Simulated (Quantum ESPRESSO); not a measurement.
# Bands by layer and vacuum level of bilayer T-SnBr2, part 5 of 8

Wanted: the bands by layer, the work function or ionisation potential, and valence spectra of bilayer T-SnBr2.

Quantum ESPRESSO 7.5; DFT, PBEsol, plane waves, ultrasoft GBRV pseudopotentials, scalar-relativistic (the session's first sound run).

So far. Step 2 (The crystal that the slab is cut from): At this level the gap is 1.83 eV on the k-mesh of the self-consistent run, which can miss the band edges.

## 7. With spin–orbit coupling: self-consistent run

This step: DFT, PBEsol, plane waves, norm-conserving PseudoDojo pseudopotentials, with spin-orbit coupling (Quantum ESPRESSO 7.5).

Spin–orbit coupling splits and shifts levels of heavy atoms, so the bands are solved again with spinors.

scf.in

```
&control
  calculation = 'scf'
  prefix = 'pes'
  outdir = './tmp'
  pseudo_dir = './pp'
  tprnfor = .true.
/
&system
  ibrav = 0
  nat = 6
  ntyp = 2
  ecutwfc = 72.0
  ecutrho = 288.0
  occupations = 'smearing'
  nbnd = 80
  smearing = 'fd'
  degauss = 0.00147
  noncolin = .true.
  lspinorb = .true.
/
&electrons
  conv_thr = 3.6e-08
  mixing_beta = 0.3
  electron_maxstep = 120
  mixing_mode = 'local-TF'
/
ATOMIC_SPECIES
Br 79.9040 Br.upf
Sn 118.7100 Sn.upf
CELL_PARAMETERS angstrom
 4.329809940 0.000000000 0.000000000
 -2.164904970 3.749723650 0.000000000
 0.000000000 0.000000000 24.905508420
ATOMIC_POSITIONS crystal
Br 0.333333330 0.666666670 0.685465140
Sn 0.000000000 0.000000000 0.620422390
Br 0.666666670 0.333333330 0.555579300
Br 0.333333330 0.666666670 0.444420700
Sn 0.000000000 0.000000000 0.379577610
Br 0.666666670 0.333333330 0.314534860
K_POINTS automatic
6 6 1 0 0 0
```

Launch:

```bash
OMP_NUM_THREADS=1 mpirun -n 4 pw.x -nk 4 -in scf.in > scf.out
```

Log:

```text
[banner, memory and clock lines left out]
Program PWSCF v.7.5 starts

          URL

     Message from routine setup:
     using ibrav=0 with symmetry is DISCOURAGED, use correct ibrav instead

     G-vector sticks info

     bravais-lattice index     =            0
     lattice parameter (alat)  =       8.1822  a.u.
     unit-cell volume          =    2728.7271 (a.u.)^3
     number of atoms/cell      =            6
     number of atomic types    =            2
     number of electrons       =        56.00
     number of Kohn-Sham states=           80
     kinetic-energy cutoff     =      72.0000  Ry
     charge density cutoff     =     288.0000  Ry
     scf convergence threshold =      3.6E-08
     mixing beta               =       0.3000
     number of iterations used =            8  local-TF  mixing
     Exchange-correlation= PBESOL
                           (   1   4  10   8   0   0   0)
     Non magnetic calculation with spin-orbit

     celldm(1)=   8.182155  celldm(2)=   0.000000  celldm(3)=   0.000000
     celldm(4)=   0.000000  celldm(5)=   0.000000  celldm(6)=   0.000000

     crystal axes: (cart. coord. in units of alat)
               a(1) = (   1.000000   0.000000   0.000000 )
               a(2) = (  -0.500000   0.866025   0.000000 )
               a(3) = (   0.000000   0.000000   5.752102 )

     reciprocal axes: (cart. coord. in units 2 pi/alat)
               b(1) = (  1.000000  0.577351 -0.000000 )
               b(2) = (  0.000000  1.154701  0.000000 )
               b(3) = (  0.000000 -0.000000  0.173849 )

     PseudoPot. # 1 for Br read from file:
     ./pp/Br.upf
     Pseudo is Norm-conserving + core correction, Zval =  7.0
     Generated using ONCVPSP code by D. R. Hamann
     Using radial grid of 1110 points, 10 beta functions with:
                l(1) =   0
                l(2) =   0
                l(3) =   1
                l(4) =   1
                l(5) =   1
                l(6) =   1
                l(7) =   2
                l(8) =   2
                l(9) =   2
               l(10) =   2

     PseudoPot. # 2 for Sn read from file:
     ./pp/Sn.upf
     Pseudo is Norm-conserving + core correction, Zval = 14.0
     Generated using ONCVPSP code by D. R. Hamann
     Using radial grid of 1648 points, 10 beta functions with:
                l(1) =   0
                l(2) =   0
                l(3) =   1
                l(4) =   1
                l(5) =   1
                l(6) =   1
                l(7) =   2
                l(8) =   2
                l(9) =   2
               l(10) =   2

     atomic species   valence    mass     pseudopotential
     Br                7.00    79.90400     Br( 1.00)
     Sn               14.00   118.71000     Sn( 1.00)

     12 Sym. Ops., with inversion, found

   Cartesian axes

     site n.     atom                  positions (alat units)
         1        Br     tau(   1) = (  -0.0000000   0.5773500   3.9428654  )
         2        Sn     tau(   2) = (   0.0000000   0.0000000   3.5687329  )
         3        Br     tau(   3) = (   0.5000000   0.2886750   3.1957488  )
         4        Br     tau(   4) = (  -0.0000000   0.5773500   2.5563532  )
         5        Sn     tau(   5) = (   0.0000000   0.0000000   2.1833691  )
         6        Br     tau(   6) = (   0.5000000   0.2886750   1.8092366  )

     number of k points=     7  Fermi-Dirac smearing, width (Ry)=  0.0015
                       cart. coord. in units 2pi/alat
        k(    1) = (   0.0000000   0.0000000   0.0000000), wk =   0.0277778
        k(    2) = (   0.0000000   0.1924502   0.0000000), wk =   0.1666667
        k(    3) = (   0.0000000   0.3849004   0.0000000), wk =   0.1666667
        k(    4) = (   0.0000000  -0.5773505   0.0000000), wk =   0.0833333
        k(    5) = (   0.1666667   0.2886753   0.0000000), wk =   0.1666667
        k(    6) = (   0.1666667   0.4811254   0.0000000), wk =   0.3333333
        k(    7) = (   0.3333333   0.5773505   0.0000000), wk =   0.0555556

     Dense  grid:   225159 G-vectors     FFT dimensions: (  45,  45, 256)

     Initial potential from superposition of free atoms

     starting charge      55.9971, renormalised to      56.0000

     negative rho (up, down):  3.924E-05 0.000E+00
     Starting wfcs are   68 randomized atomic wfcs +   12 random wfcs

     per-process dynamical memory:   514.8 Mb

     Self-consistent Calculation

     iteration #  1     ecut=    72.00 Ry     beta= 0.30
     Davidson diagonalization with overlap
     ethr =  1.00E-02,  avg # of iterations =  9.7

     Threshold (ethr) on eigenvalues was too large:
     Diagonalizing with lowered threshold

     Davidson diagonalization with overlap
     ethr =  2.47E-04,  avg # of iterations =  8.3

     negative rho (up, down):  5.617E-06 0.000E+00

     total energy              =    -440.44879973 Ry
     estimated scf accuracy    <       0.13554058 Ry

     iteration #  2     ecut=    72.00 Ry     beta= 0.30
     Davidson diagonalization with overlap
     ethr =  2.42E-04,  avg # of iterations =  1.0

     negative rho (up, down):  1.506E-06 0.000E+00

     total energy              =    -440.41498772 Ry
     estimated scf accuracy    <       0.08032667 Ry

     iteration #  3     ecut=    72.00 Ry     beta= 0.30
     Davidson diagonalization with overlap
     ethr =  1.43E-04,  avg # of iterations =  2.9

     negative rho (up, down):  8.819E-04 0.000E+00

     total energy              =    -440.42796126 Ry
     estimated scf accuracy    <       0.00266656 Ry

     iteration #  4     ecut=    72.00 Ry     beta= 0.30
     Davidson diagonalization with overlap
     ethr =  4.76E-06,  avg # of iterations = 10.3

     negative rho (up, down):  1.529E-03 0.000E+00

     total energy              =    -440.42802739 Ry
     estimated scf accuracy    <       0.00054515 Ry

     iteration #  5     ecut=    72.00 Ry     beta= 0.30
     Davidson diagonalization with overlap
     ethr =  9.73E-07,  avg # of iterations =  5.4

     negative rho (up, down):  1.829E-03 0.000E+00

     total energy              =    -440.42812197 Ry
     estimated scf accuracy    <       0.00008439 Ry

     iteration #  6     ecut=    72.00 Ry     beta= 0.30
     Davidson diagonalization with overlap
     ethr =  1.51E-07,  avg # of iterations =  2.7

     negative rho (up, down):  1.897E-03 0.000E+00

     total energy              =    -440.42811559 Ry
     estimated scf accuracy    <       0.00006913 Ry

     iteration #  7     ecut=    72.00 Ry     beta= 0.30
     Davidson diagonalization with overlap
     ethr =  1.23E-07,  avg # of iterations =  2.0

     negative rho (up, down):  8.904E-04 0.000E+00

     total energy              =    -440.42810605 Ry
     estimated scf accuracy    <       0.00001486 Ry

     iteration #  8     ecut=    72.00 Ry     beta= 0.30
     Davidson diagonalization with overlap
     ethr =  2.65E-08,  avg # of iterations =  6.7

     negative rho (up, down):  7.030E-04 0.000E+00

     total energy              =    -440.42810455 Ry
     estimated scf accuracy    <       0.00000502 Ry

     iteration #  9     ecut=    72.00 Ry     beta= 0.30
     Davidson diagonalization with overlap
     ethr =  8.97E-09,  avg # of iterations =  1.1

     negative rho (up, down):  9.692E-05 0.000E+00

     total energy              =    -440.42809919 Ry
     estimated scf accuracy    <       0.00000186 Ry

     iteration # 10     ecut=    72.00 Ry     beta= 0.30
     Davidson diagonalization with overlap
     ethr =  3.32E-09,  avg # of iterations =  9.0

     negative rho (up, down):  5.541E-05 0.000E+00

     total energy              =    -440.42809901 Ry
     estimated scf accuracy    <       0.00000146 Ry

     iteration # 11     ecut=    72.00 Ry     beta= 0.30
     Davidson diagonalization with overlap
     ethr =  2.60E-09,  avg # of iterations =  2.0

     negative rho (up, down):  1.202E-05 0.000E+00

     total energy              =    -440.42809962 Ry
     estimated scf accuracy    <       0.00000006 Ry

     iteration # 12     ecut=    72.00 Ry     beta= 0.30
     Davidson diagonalization with overlap
     ethr =  1.10E-10,  avg # of iterations =  4.7

     total energy              =    -440.42809954 Ry
     estimated scf accuracy    <       0.00000008 Ry

     iteration # 13     ecut=    72.00 Ry     beta= 0.30
     Davidson diagonalization with overlap
     ethr =  1.10E-10,  avg # of iterations =  2.0

     End of self-consistent calculation

          k = 0.0000 0.0000 0.0000 ( 28075 PWs)   bands (ev):

   -22.5253 -22.5253 -22.5253 -22.5253 -22.5163 -22.5163 -22.5163 -22.5163
   -21.4870 -21.4870 -21.4870 -21.4870 -21.4801 -21.4801 -21.4801 -21.4801
   -21.4749 -21.4749 -21.4749 -21.4749 -15.7785 -15.7785 -15.6361 -15.6361
   -15.3641 -15.3641 -15.2394 -15.2394  -7.3139  -7.3139  -7.1925  -7.1925
    -3.6504  -3.6504  -3.3987  -3.3987  -3.2794  -3.2794  -3.1854  -3.1854
    -3.1641  -3.1641  -3.0919  -3.0919  -2.9506  -2.9506  -2.8910  -2.8910
    -2.8082  -2.8082  -2.6943  -2.6943  -2.1699  -2.1699  -1.5286  -1.5286
     0.5169   0.5169   0.6893   0.6893   1.9437   1.9437   2.0797   2.0797
     2.3393   2.3393   2.4833   2.4833   4.5598   4.5598   4.6530   4.6530
     5.4848   5.4848   6.1812   6.1812   6.3380   6.3380   6.6744   6.6751

          k = 0.0000 0.1925 0.0000 ( 28107 PWs)   bands (ev):

   -22.5258 -22.5258 -22.5258 -22.5258 -22.5160 -22.5160 -22.5160 -22.5160
   -21.4873 -21.4873 -21.4872 -21.4872 -21.4818 -21.4818 -21.4817 -21.4817
   -21.4735 -21.4735 -21.4735 -21.4735 -15.6961 -15.6961 -15.5652 -15.5652
   -15.3188 -15.3188 -15.2099 -15.2099  -7.3701  -7.3701  -7.3177  -7.3177
    -4.1856  -4.1856  -3.8926  -3.8926  -3.7144  -3.7144  -3.5903  -3.5903
    -3.4307  -3.4307  -3.2799  -3.2799  -3.1119  -3.1119  -2.9571  -2.9571
[...]
k = 0.0000 0.3849 0.0000 ( 28173 PWs)   bands (ev):

[...]
k = 0.0000-0.5774 0.0000 ( 28192 PWs)   bands (ev):

[...]
k = 0.1667 0.2887 0.0000 ( 28135 PWs)   bands (ev):

[...]
k = 0.1667 0.4811 0.0000 ( 28162 PWs)   bands (ev):

[...]
k = 0.3333 0.5774 0.0000 ( 28239 PWs)   bands (ev):

[...]
-21.4697 -21.4697 -21.4696 -21.4696 -15.2629 -15.2629 -15.2612 -15.2612
   -15.2093 -15.2093 -15.2076 -15.2076  -7.7703  -7.7703  -7.7175  -7.7175
    -4.9735  -4.9735  -4.8919  -4.8919  -4.6626  -4.6626  -4.5630  -4.5630
    -4.4704  -4.4704  -4.1960  -4.1960  -3.3125  -3.3125  -3.2353  -3.2353
    -2.8514  -2.8514  -2.7394  -2.7394  -1.5110  -1.5110  -1.1577  -1.1577
     2.3445   2.3445   2.6127   2.6127   2.7574   2.7574   3.0155   3.0155
     3.1246   3.1246   3.2856   3.2856   5.6175   5.6175   6.2944   6.2944
     6.3095   6.3096   6.4626   6.4627   6.6465   6.6466   6.6637   6.6638

     the Fermi energy is    -0.2097 ev

!    total energy              =    -440.42809946 Ry
     estimated scf accuracy    <          8.0E-10 Ry
     smearing contrib. (-TS)   =       0.00000000 Ry
     internal energy E=F+TS    =    -440.42809946 Ry

     The total energy is F=E-TS. E is the sum of the following terms:
     one-electron contribution =   -1775.83529793 Ry
     hartree contribution      =     902.80812774 Ry
     xc contribution           =    -128.15101279 Ry
     ewald contribution        =     560.75008352 Ry

     convergence has been achieved in  13 iterations

     Forces acting on atoms (cartesian axes, Ry/au):

     atom    1 type  1   force =     0.00000000    0.00000000    0.00234357
     atom    2 type  2   force =     0.00000000    0.00000000    0.00151040
     atom    3 type  1   force =     0.00000000   -0.00000000   -0.00008421
     atom    4 type  1   force =     0.00000000    0.00000000    0.00008421
     atom    5 type  2   force =     0.00000000   -0.00000000   -0.00151040
     atom    6 type  1   force =     0.00000000   -0.00000000   -0.00234357

     Total force =     0.003945     Total SCF correction =     0.000060

     XML data file, charge density, pseudopotentials, collected wavefunctions

                                        0.00s GPU  (     189 calls)
```

Run time: 3.3 min. Hardware: 4 MPI ranks of AMD EPYC 9R14 (Zen 4), shared host.

Numbers from this step:

```
free energy       : -5992.3296 eV
Fermi energy      : -0.2097 eV
gap on the k-mesh : 1.675 eV
```

## 8. With spin–orbit coupling: planar potential

pp.x writes the bare plus Hartree potential and average.x takes its planar mean, whose flat part in the vacuum is the vacuum level.

pp.in

```
&inputpp
  prefix = 'pes'
  outdir = './tmp'
  filplot = 'v.dat'
  plot_num = 11
/
```

average.in

```
1
v.dat
1.0
400
3
3.779
```

Launch:

```bash
OMP_NUM_THREADS=1 pp.x -in pp.in > pp.out
OMP_NUM_THREADS=1 average.x < average.in > average.out
```

Log:

```text
[banner, memory and clock lines left out]
Program POST-PROC v.7.5 starts

          URL

     ./tmp/pes.save/

     IMPORTANT: XC functional enforced from input :
     Exchange-correlation= PBESOL
                           (   1   4  10   8   0   0   0)
     Any further DFT definition will be discarded
     Please, verify this is what you really want

     G-vector sticks info

     Calling punch_plot, plot_num =  11
     Writing data to file  v.dat
     Message from routine chdens:
     namelist plot not found or invalid, exiting
```

It took 2.9 s on 1 MPI rank.

Numbers from this step:

| Item | Value |
| --- | --- |
| ionisation potential, upper face | 6.153 eV |
| upper vacuum level less the lowest empty level (Kohn–Sham affinity) | 4.478 eV |
| ionisation potential, lower face | 6.153 eV |

The planar mean, electrostatic potential oscillates, so the rows of the table below give means over windows of 1.93 Å about each position, cut where the curve ends. Its maxima inside the range that stand out by 2 % of the span (Å: eV): 8.6: -1.33, 10.3: -1.39, 12.5: 5.30, 14.6: -1.39, 16.3: -1.33. Its minima: 7.8: -6.70, 9.5: -7.57, 11.0: -6.75, 13.9: -6.75, 15.4: -7.57, 17.1: -6.70.

From the valence-band maximum. Planar mean, electrostatic potential against z; means over each step:

| z (Å) | planar mean, electrostatic potential (eV) |
| --- | --- |
| 0.96 | 6.15 |
| 2.90 | 6.15 |
| 4.83 | 6.14 |
| 6.76 | 3.07 |
| 8.69 | -4.74 |
| 10.62 | -3.99 |
| 12.55 | 3.17 |
| 14.48 | -4.52 |
| 16.41 | -4.52 |
| 18.34 | 4.14 |
| 20.27 | 6.15 |
| 22.20 | 6.15 |
| 24.13 | 6.15 |

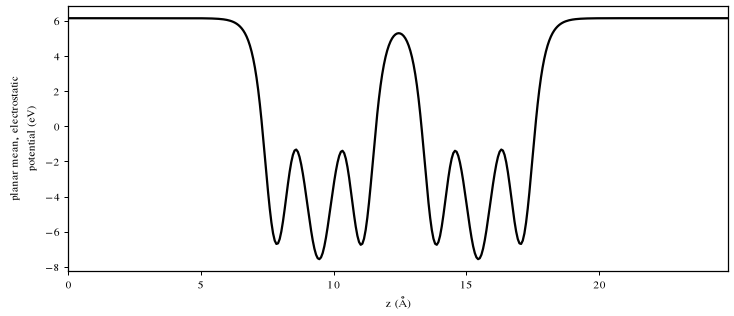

Planar mean, electrostatic potential, plotted against z.

(Part 5 of 8 ends here.)

[Logs are printed without paths, hosts, clocks, repeated set-up lines and the standing remarks that a program may print on its own settings, such as how far it seeks lower states.]

[Hosts, paths, dates, database ids (printed as entryN), source tags and the programs' standing remarks are cut or masked in the printed files.]

[Maps of the electrostatic potential energy from the unnamed code leave out the sawtooth potential of an applied field or a dipole correction, so their vacuum need not be flat; work functions include it.]
